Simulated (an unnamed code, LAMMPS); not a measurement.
## A ladder of settings on amorphous Zn24Cd12Se15S21 (72 atoms)

One fixed geometry of amorphous Zn24Cd12Se15S21 (72 atoms) is solved on a ladder of settings. A setting counts as converged where the r.m.s. difference of forces stays under 1 % of the r.m.s. force.

Method: Kohn-Sham DFT, PBE, PAW (set soft_2, large core), plane waves, in the unnamed code.

**1. Starting point**

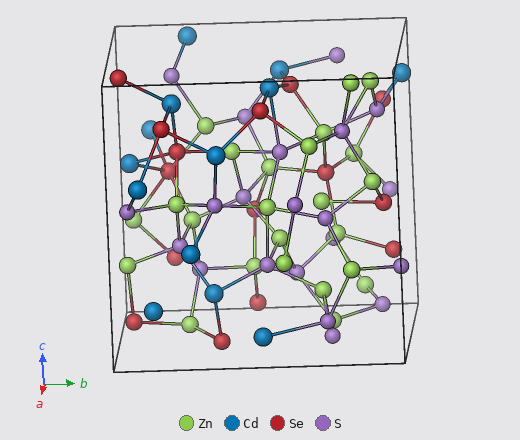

Start, viewed slightly off an axis; zinc green, cadmium blue, selenium red, sulfur purple. Bonds to atoms that aren't drawn are left out. Some periodic images of atoms are drawn too.

The cell holds 72 atoms: 24 Zn, 12 Cd, 15 Se and 21 S. Its edges and angles: a = 11.871 Å, b = 11.871 Å, c = 11.871 Å, α = 90.0°, β = 90.0°, γ = 90.0°. 72 atoms (24 Zn, 12 Cd, 15 Se, 21 S) placed at random at 4.74 g/cm³, melted at 2500 K for 10 ps at fixed volume with the Stillinger-Weber II-VI potential (Zhou et al., Phys. Rev. B 88, 085309 (2013)). Quenched from 2500 K to 300 K at 500 K/ps and fixed volume, held 5 ps.

Before any run, some limits are plain. The quench rate of 500 K/ps far exceeds what a furnace or splat quench reaches, so expect more defects and frozen-in strain than in a real sample. The network of bonds at the start is that of the classical potential that made the cell, and needn't be the one that DFT or experiment would give. Only the Γ point is sampled, in a cell whose shortest periodic width is 12 Å.

**2. Making the structure**

A classical potential makes the cell.

This step: classical MD, Stillinger-Weber II-VI potential (Zhou et al., Phys. Rev. B 88, 085309 (2013)) (LAMMPS 22 Jul 2025 - Update 4).

in.lmp

```
# melt-quench of Zn24Cd12Se15S21
units metal
atom_style atomic
boundary p p p
region box block 0 11.8708 0 11.8708 0 11.8708
create_box 4 box
mass 1 65.3800   # Zn
mass 2 112.4140   # Cd
mass 3 78.9710   # Se
mass 4 32.0600   # S
create_atoms 1 random 24 708061 NULL overlap 2.05 maxtry 2000
create_atoms 2 random 12 708068 NULL overlap 2.05 maxtry 2000
create_atoms 3 random 15 708075 NULL overlap 2.05 maxtry 2000
create_atoms 4 random 21 708082 NULL overlap 2.05 maxtry 2000
pair_style sw
pair_coeff * * CdTeZnSeHgS0.sw Zn Cd Se S
neigh_modify delay 0 every 1 check yes
thermo_style custom step time temp pe press density
thermo_modify norm yes
timestep 0.001
thermo 100
min_style cg
minimize 1e-4 1e-4 200 2000
reset_timestep 0
velocity all create 2500 708062 mom yes dist gaussian
fix lim all nve/limit 0.05
fix lan all langevin 2500 2500 0.1 708063 zero yes
thermo 500
run 1000 post no
unfix lim
unfix lan
thermo 1666
fix md all nvt temp 2500 2500 0.1
run 10000 post no
unfix md
thermo 440
fix md all nvt temp 2500 300 0.1
run 4400 post no
unfix md
thermo 2500
fix md all nvt temp 300 300 0.1
run 5000 post no
unfix md
write_dump all custom glass.dump id type xs ys zs modify sort id
```

Launch:

```bash
$ lmp -in in.lmp -log none -nocite
```

Numbers of over 12 decimals in the logs are rounded to 6 here.

The program printed:

```text
LAMMPS (22 Jul 2025 - Update 4)
Created orthogonal box = (0 0 0) to (11.8708 11.8708 11.8708)
Created 24 atoms
Created 12 atoms
Created 15 atoms
Created 21 atoms
   Step          Time           Temp          PotEng         Press         Density
         0   0              0              0.85948457     653069.92      4.7409514
       100   0.1            0             -2.2220212      6368.5932      4.7409514
       116   0.116          0             -2.2299323      10066.943      4.7409514
Minimization stats:
  Stopping criterion = energy tolerance
  Energy initial, next-to-last, final =
     0.859484570600255  -2.22971754715111  -2.22993225156138
  Force two-norm initial, final = 128.22983 0.49529784
  Iterations, force evaluations = 116 171
   Step          Time           Temp          PotEng         Press         Density
         0   0              2500          -2.2299323      24717.095      4.7409514
[... 5 lines left out ...]
      1666   1.666          2300.0247     -1.8514221      80898.294      4.7409514
      3332   3.332          2115.64       -1.9074         76467.749      4.7409514
      4998   4.998          2958.3401     -1.9080566      54962.948      4.7409514
      6664   6.664          2602.1135     -1.8777989      81430.438      4.7409514
      8330   8.33           2131.9071     -1.9775307      53936.431      4.7409514
[... 2 lines left out ...]
   Step          Time           Temp          PotEng         Press         Density
[... 11 lines left out ...]
   Step          Time           Temp          PotEng         Press         Density
     15400   15.4           366.72734     -2.3682217      6735.9286      4.7409514
     17500   17.5           304.77485     -2.4323783      16476.925      4.7409514
     20000   20             261.70369     -2.4297331      16791.859      4.7409514
     20400   20.4           291.02841     -2.4277926      11149.445      4.7409514
```

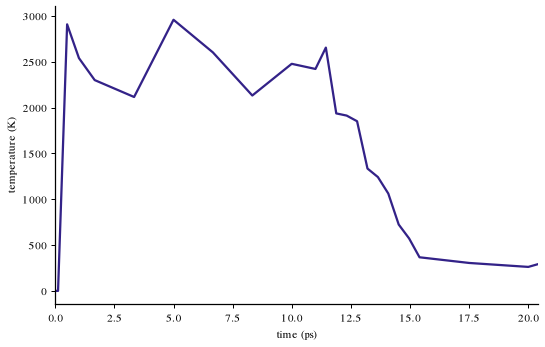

Temperature against time.

**3. Plane-wave single point**

The first run fixes the reference, at a cutoff of 420 eV.

input.yaml

```yaml
crystal:
  lattice:
    - [11.8708, 0.0, 0.0]
    - [0.0, 11.8708, 0.0]
    - [0.0, 0.0, 11.8708]
  atoms:
    - { symbol: Zn, position: [0.8422, 0.82186, 0.30048] }
    - { symbol: Zn, position: [0.04844, 0.82356, 0.08055] }
    - { symbol: Zn, position: [0.94774, 0.59683, 0.35223] }
    - { symbol: Zn, position: [0.25514, 0.31044, 0.69634] }
    - { symbol: Zn, position: [0.36726, 0.25736, 0.39212] }
    - { symbol: Zn, position: [0.21757, 0.45599, 0.19201] }
    - { symbol: Zn, position: [0.5215, 0.7114, 0.47643] }
    - { symbol: Zn, position: [0.46665, 0.56024, 0.34008] }
    - { symbol: Zn, position: [0.54165, 0.03828, 0.27638] }
    - { symbol: Zn, position: [0.82026, 0.84441, 0.94911] }
    - { symbol: Zn, position: [0.08978, 0.80525, 0.55006] }
    - { symbol: Zn, position: [0.38957, 0.23585, 0.03147] }
    - { symbol: Zn, position: [0.87727, 0.69507, 0.74441] }
    - { symbol: Zn, position: [0.35309, 0.725, 0.02345] }
    - { symbol: Zn, position: [0.5651, 0.89764, 0.90089] }
    - { symbol: Zn, position: [0.16511, 0.04494, 0.35606] }
    - { symbol: Zn, position: [0.19467, 0.52144, 0.53196] }
    - { symbol: Zn, position: [0.27245, 0.74692, 0.31048] }
    - { symbol: Zn, position: [0.63941, 0.71046, 0.19071] }
    - { symbol: Zn, position: [0.45603, 0.40704, 0.64687] }
    - { symbol: Zn, position: [0.6947, 0.89768, 0.57585] }
    - { symbol: Zn, position: [0.40566, 0.72207, 0.69101] }
    - { symbol: Zn, position: [0.70324, 0.53436, 0.49878] }
    - { symbol: Zn, position: [0.67166, 0.22161, 0.51181] }
    - { symbol: Cd, position: [0.5977, 0.55256, 0.89427] }
    - { symbol: Cd, position: [0.24266, 0.98903, 0.85865] }
    - { symbol: Cd, position: [0.83051, 0.1359, 0.17284] }
    - { symbol: Cd, position: [0.13172, 0.56494, 0.85817] }
    - { symbol: Cd, position: [0.86867, 0.51041, 0.08001] }
    - { symbol: Cd, position: [0.90161, 0.37645, 0.72626] }
    - { symbol: Cd, position: [0.66574, 0.33746, 0.19451] }
    - { symbol: Cd, position: [0.97792, 0.27994, 0.39966] }
    - { symbol: Cd, position: [0.99725, 0.10802, 0.63439] }
    - { symbol: Cd, position: [0.4118, 0.05241, 0.60527] }
    - { symbol: Cd, position: [0.07585, 0.25085, 0.97488] }
    - { symbol: Cd, position: [0.65807, 0.21757, 0.86139] }
    - { symbol: Se, position: [0.51107, 0.92292, 0.46326] }
    - { symbol: Se, position: [0.54592, 0.22424, 0.66968] }
    - { symbol: Se, position: [0.07421, 0.45469, 0.03521] }
    - { symbol: Se, position: [0.48066, 0.04911, 0.0653] }
    - { symbol: Se, position: [0.92095, 0.19322, 0.82803] }
    - { symbol: Se, position: [0.81376, 0.52982, 0.85971] }
    - { symbol: Se, position: [0.07278, 0.91001, 0.73322] }
    - { symbol: Se, position: [0.09673, 0.45936, 0.36676] }
    - { symbol: Se, position: [0.26793, 0.71592, 0.52363] }
    - { symbol: Se, position: [0.21627, 0.17532, 0.53387] }
    - { symbol: Se, position: [0.75395, 0.04483, 0.97682] }
    - { symbol: Se, position: [0.34075, 0.61063, 0.85012] }
    - { symbol: Se, position: [0.0651, 0.17728, 0.1997] }
    - { symbol: Se, position: [0.55769, 0.35172, 0.00432] }
    - { symbol: Se, position: [0.31623, 0.94025, 0.25747] }
    - { symbol: S, position: [0.23571, 0.89013, 0.04975] }
    - { symbol: S, position: [0.70357, 0.80069, 0.75733] }
    - { symbol: S, position: [0.55839, 0.22156, 0.34346] }
    - { symbol: S, position: [0.26301, 0.20101, 0.87666] }
    - { symbol: S, position: [0.55334, 0.73176, 0.01102] }
    - { symbol: S, position: [0.34202, 0.60711, 0.19181] }
    - { symbol: S, position: [0.29022, 0.27254, 0.2036] }
    - { symbol: S, position: [0.64835, 0.52322, 0.28612] }
    - { symbol: S, position: [0.56969, 0.57788, 0.66238] }
    - { symbol: S, position: [0.7544, 0.73465, 0.46487] }
    - { symbol: S, position: [0.82732, 0.7322, 0.11941] }
    - { symbol: S, position: [0.73837, 0.98653, 0.28625] }
    - { symbol: S, position: [0.10145, 0.43871, 0.69187] }
    - { symbol: S, position: [0.37392, 0.43655, 0.46872] }
    - { symbol: S, position: [0.08056, 0.72334, 0.25442] }
    - { symbol: S, position: [0.02344, 0.75838, 0.88075] }
    - { symbol: S, position: [0.00607, 0.91968, 0.40301] }
    - { symbol: S, position: [0.97378, 0.64399, 0.56025] }
    - { symbol: S, position: [0.81193, 0.35947, 0.53295] }
    - { symbol: S, position: [0.80227, 0.05883, 0.51705] }
    - { symbol: S, position: [0.41222, 0.90825, 0.76895] }
kpoints:
  mp_grid: { grid: [1, 1, 1] }
hamiltonian:
  xc: pbe
  pseudopotentials: { kind: paw, core: large }
scf:
  occupations: { method: gaussian, width: 0.05 }
output:
  forces: true
  stress: true
  populations: true
  dos:
    method: { smearing: { sigma: 0.1 } }
    de: 0.1
    projected: { site_lists: { Cd: [Cd], S: [S], Se: [Se], Zn: [Zn] } }
  eigenvalues: true
  write_density: true
  write_potential: true
  volumetric_format: npy
  elf: true
```

Launch:

```bash
$ dft run input.yaml --threads 4 --pin off --max-ram 8192MiB --backend cpu --events-out ev --progress --plain --runs-dir out
```

The program printed:

```text
Engine: dft, x86_64-unknown-linux-gnu
Pseudopotentials: kind: paw
Pseudopotential: Zn, paw, valence charge 12, recommended cutoff 420 eV (normal), Zn.paw
Pseudopotential: Cd, paw, valence charge 20, recommended cutoff 420 eV (normal), Cd.paw
Pseudopotential: Se, paw, valence charge 6, recommended cutoff 420 eV (normal), Se.paw#standard-large-core
Pseudopotential: S, paw, valence charge 6, recommended cutoff 420 eV (normal), S.paw
[... 5 lines on functional and potentials left out ...]
Crystal: 72 atoms, lattice volume = 1672.784 Å³
Basis set: ecut = 420 eV, 32675 PW (Γ), exchange–correlation on 160×160×160 points (8 copies of the dense FFT grid, shifted against one another)
Bands: 447, of which v1, the nominal top of the filled ones, is band 372 counted from 1 (371 counted from 0)
Symmetry: 1 space group operations
Space group: P1 (ITA 1), of the structure as read, at distance tolerance 1.2e-4 Å
k-points: 1
[... 9 lines on functional and potentials left out ...]
Initial density: superposition of atomic densities (chi_scale 0.1, normalization cell, long waves kept (reshape's long-wave potential 0.44 eV rms))
Initial wavefunctions: pseudopotential atomic-orbital guess
Functional: x = pbe(κ = 0.804, μ = 0.219515), c = pbe(β = 0.066725)
SCF iter   1: F=—  HF=-236358.178568 eV  |F-HF|=—  |Δ(HF+E_count)|=         —  Δρ=3.58e-2  dr2=4.33e1  ethr=3.10e-3  ⟨swp⟩=7.0  Hψ=1715  notcnv=0  defer=49
preconditioner: auto → LDOS  [insulator: Δε(μ)=0.074 eV  Ē_g=10.291 eV  σ=0.050 eV  W_gap=0.70  n_scr=388 (ndim 8)  ℏωp=23.1 eV  f_vac=0.037  D(μ)=26.17/eV (n_scr^D=146)  ε∞_Penn≈6.0  β→1.0]
SCF iter   2: F=—  HF=-236358.333365 eV  |F-HF|=—  |Δ(HF+E_count)|=   1.55e-1  Δρ=3.56e-2  dr2=3.15e1  ethr=3.10e-3  ⟨swp⟩=3.0  Hψ=910  notcnv=0  defer=63
SCF iter   3: F=—  HF=-236351.493261 eV  |F-HF|=—  |Δ(HF+E_count)|=    6.84e0  Δρ=1.03e-2  dr2=2.93e0  ethr=3.10e-3  ⟨swp⟩=3.0  Hψ=885  notcnv=0  defer=67
SCF iter   4: F=—  HF=-236351.004078 eV  |F-HF|=—  |Δ(HF+E_count)|=   4.89e-1  Δρ=4.35e-3  dr2=6.82e-1  ethr=3.94e-4  ⟨swp⟩=3.0  Hψ=752  notcnv=0  defer=67
SCF iter   5: F=—  HF=-236350.951302 eV  |F-HF|=—  |Δ(HF+E_count)|=   5.28e-2  Δρ=1.76e-3  dr2=1.70e-1  ethr=9.16e-5  ⟨swp⟩=2.0  Hψ=676  notcnv=0  defer=67
SCF iter   6: F=—  HF=-236350.948544 eV  |F-HF|=—  |Δ(HF+E_count)|=   2.76e-3  Δρ=1.31e-3  dr2=4.30e-2  ethr=2.28e-5  ⟨swp⟩=2.0  Hψ=594  notcnv=0  defer=67
SCF iter   7: F=—  HF=-236350.942646 eV  |F-HF|=—  |Δ(HF+E_count)|=   5.90e-3  Δρ=6.77e-4  dr2=2.40e-2  ethr=5.78e-6  ⟨swp⟩=2.0  Hψ=607  notcnv=0  defer=67
SCF iter   8: F=—  HF=-236350.941576 eV  |F-HF|=—  |Δ(HF+E_count)|=   1.07e-3  Δρ=5.33e-4  dr2=1.50e-2  ethr=3.22e-6  ⟨swp⟩=2.0  Hψ=596  notcnv=0  defer=67
SCF iter   9: F=—  HF=-236350.940593 eV  |F-HF|=—  |Δ(HF+E_count)|=   9.83e-4  Δρ=3.73e-4  dr2=7.35e-3  ethr=2.02e-6  ⟨swp⟩=2.0  Hψ=402  notcnv=0  defer=67
SCF iter  10: F=—  HF=-236350.939893 eV  |F-HF|=—  |Δ(HF+E_count)|=   7.00e-4  Δρ=2.41e-4  dr2=2.22e-3  ethr=9.88e-7  ⟨swp⟩=2.0  Hψ=588  notcnv=0  defer=67
[...]
SCF iter  13: F=—  HF=-236350.939707 eV  |F-HF|=—  |Δ(HF+E_count)|=   9.38e-5  Δρ=6.29e-5  dr2=1.47e-4  ethr=4.74e-8  ⟨swp⟩=3.0  Hψ=678  notcnv=0  defer=67
SCF iter  14: F=—  HF=-236350.939474 eV  |F-HF|=—  |Δ(HF+E_count)|=   2.33e-4  Δρ=4.30e-5  dr2=7.65e-5  ethr=1.98e-8  ⟨swp⟩=2.0  Hψ=609  notcnv=0  defer=67
SCF iter  15: F=—  HF=-236350.939365 eV  |F-HF|=—  |Δ(HF+E_count)|=   1.08e-4  Δρ=2.91e-5  dr2=3.38e-5  ethr=1.03e-8  ⟨swp⟩=2.0  Hψ=609  notcnv=0  defer=67
SCF iter  16: F=—  HF=-236350.939361 eV  |F-HF|=—  |Δ(HF+E_count)|=   4.74e-6  Δρ=1.85e-5  dr2=1.16e-5  ethr=4.54e-9  ⟨swp⟩=2.0  Hψ=677  notcnv=0  defer=67
SCF iter  17: F=—  HF=-236350.939360 eV  |F-HF|=—  |Δ(HF+E_count)|=   8.50e-7  Δρ=1.32e-5  dr2=5.57e-6  ethr=1.56e-9  ⟨swp⟩=2.0  Hψ=609  notcnv=0  defer=67
SCF iter  18: F=—  HF=-236350.939359 eV  |F-HF|=—  |Δ(HF+E_count)|=   6.62e-7  Δρ=7.96e-6  dr2=2.30e-6  ethr=7.49e-10  ⟨swp⟩=2.0  Hψ=677  notcnv=0  defer=67
SCF iter  19: F=—  HF=-236350.939359 eV  |F-HF|=—  |Δ(HF+E_count)|=   7.53e-8  Δρ=4.91e-6  dr2=9.35e-7  ethr=3.09e-10  ⟨swp⟩=2.0  Hψ=610  notcnv=0  defer=67
SCF iter  20: F=—  HF=-236350.939359 eV  |F-HF|=—  |Δ(HF+E_count)|=   7.34e-8  Δρ=3.20e-6  dr2=4.13e-7  ethr=1.26e-10  ⟨swp⟩=2.0  Hψ=609  notcnv=0  defer=67
SCF iter  21: F=—  HF=-236350.939359 eV  |F-HF|=—  |Δ(HF+E_count)|=   4.40e-8  Δρ=2.08e-6  dr2=1.60e-7  ethr=5.55e-11  ⟨swp⟩=2.0  Hψ=603  notcnv=0  defer=67
SCF iter  22: F=-236350.939359 eV  HF=-236350.939359 eV  |F-HF|=7.28e-8  |Δ(HF+E_count)|=   7.39e-9  Δρ=1.54e-6  dr2=9.26e-8  ethr=1.34e-11  ⟨swp⟩=20.0  Hψ=4310  notcnv=0
SCF 1 converged in 22 iterations: F = -236350.939359 eV  dr2 = 9.26e-8
  greatest PAW one-centre occupation: 1.000 electrons in one spin orbital (limit 2), on the Cd atom at site 30 (counted from 0), in its partial waves of l = 0
SCF converged after 22 iterations
Free energy (F): -236350.939359 eV
Harris-Foulkes:  -236350.939359 eV  (|F-HF|=7.28e-8)
Internal energy: -236350.882290 eV  (E = F + TS)
E sigma→0 (E₀):  -236350.910824 eV
Entropy (-TS):   -0.057069 eV (-0.793 meV/atom)
Fermi energy:    6.724237 eV
--- Per-component energies (eV) ---
  E_band       = -6332.131149
  E_kinetic    = 12918.295059
  E_local      = -101792.768154  (includes V_loc(G=0)·N_el)
  E_nonlocal   = 16562.791356
  E_hartree    = 44594.414557
  E_xc         = -10276.163417
  E_vxc        = -6923.192570  (∫ρ·V_xc dr)
  E_paw        = -138568.090174  (= ΣΔE_a)
  E_vpaw       = -16286.079337  (= ΣTr[D̂ρ^β])
  E_aug_tail   = -0.008474  (compensation charges beyond the density's cutoff)
  E_ewald      = -59789.353042
  E_smearing   = -0.057069  (= −TS)
  E_closure    = 0.000000  (closes the sum)
  Σ components = -236350.939359   (vs F -236350.939359, Δ=0.00e0)
--- Forces (eV/Å), atoms counted from 1 ---
  atom   1  Zn     0.09627248     0.47998955     0.62681799
  atom   2  Zn     0.86243332    -0.97509191     0.26078188
  atom   3  Zn     0.71940493     0.86539161     0.69629730
  atom   4  Zn    -0.20027832    -0.13375600     0.78266950
  atom   5  Zn    -0.19616127     0.35628737    -0.75910771
  atom   6  Zn    -0.11429312    -0.31755085     0.02897984
  atom   7  Zn     0.38553269     0.29631392    -0.18161075
  atom   8  Zn    -0.43015112    -0.07545044     0.05525059
  atom   9  Zn     0.39151995    -0.38278940    -0.62900521
  atom  10  Zn    -0.22674237     0.16786521    -0.48266630
  atom  11  Zn    -1.04467772     0.43890217    -0.22865686
  atom  12  Zn    -0.26785028    -0.56043404     0.32122522
  atom  13  Zn    -0.04560954     0.02904298    -0.57680239
  atom  14  Zn    -0.09789533     0.09987229    -0.00557032
[...]
atom  71  S     -0.00294900     0.52090187     0.66210534
  atom  72  S      1.01907887    -0.26341883    -0.24271506
  max |Σ_I F_I| component: 2.74e-5 eV/Å
--- Stress (GPa, compression-positive) ---
        0.341876       0.581129      -0.072885
        0.581129       0.694925       0.238638
       -0.072885       0.238638      -1.082888
  P = ⅓ Tr σ = -0.0154 GPa (-0.154 kbar)
--- Band table (eV) ---
  k-point 0: bands = ["-96.1419", "-96.1413", "-96.1003", "-96.0965", [... 431 levels ...], "11.7437", "11.8064", "11.8144", "11.8724", "11.9050", "11.9635", "12.0255", "12.0369", "12.0686", "12.1554", "12.1679", "12.2805"]
--- Löwdin populations: 72 sites ---
  site symbol       q [e]
     0     Zn     10.7670
     1     Zn     10.8342
     2     Zn     10.8816
[...]
71      S      7.0448
  spilling = 0.010426 (of n_electrons = 744.000000)
```

Wall time 35 s (4 threads of AMD EPYC 9R45, shared host); peak memory 2.4 GiB; 78 s of CPU time.

The column dr2 measures how far the density is from self-consistency, as an energy; F and HF (Harris–Foulkes) agree once it is small.

The program notes that potentials were chosen by core size.

Read from the output:

```
free energy                             : -236350.9394 eV
free energy per atom                    : -3282.6519 eV/atom
SCF cycles                              : 22
pressure                                : -0.01536 GPa
r.m.s. force component                  : 0.4444 eV/Å
longest force                           : 1.361 eV/Å
Fermi energy                            : 6.724 eV
levels partly filled by over 2 per cent : 3
spilling of the projection              : 0.01043
```

The r.m.s. force component of 0.44 eV/Å and the pressure of -0.015 GPa set the scale for the differences below.

(Part 1 of 3 ends here.)

[Logs are printed without paths, hosts, clocks, repeated set-up lines and the standing remarks that a program may print on its own settings, such as how far it seeks lower states.]

[Hosts, paths, dates, database ids (printed as entryN), source tags and the programs' standing remarks are cut or masked in the printed files.]
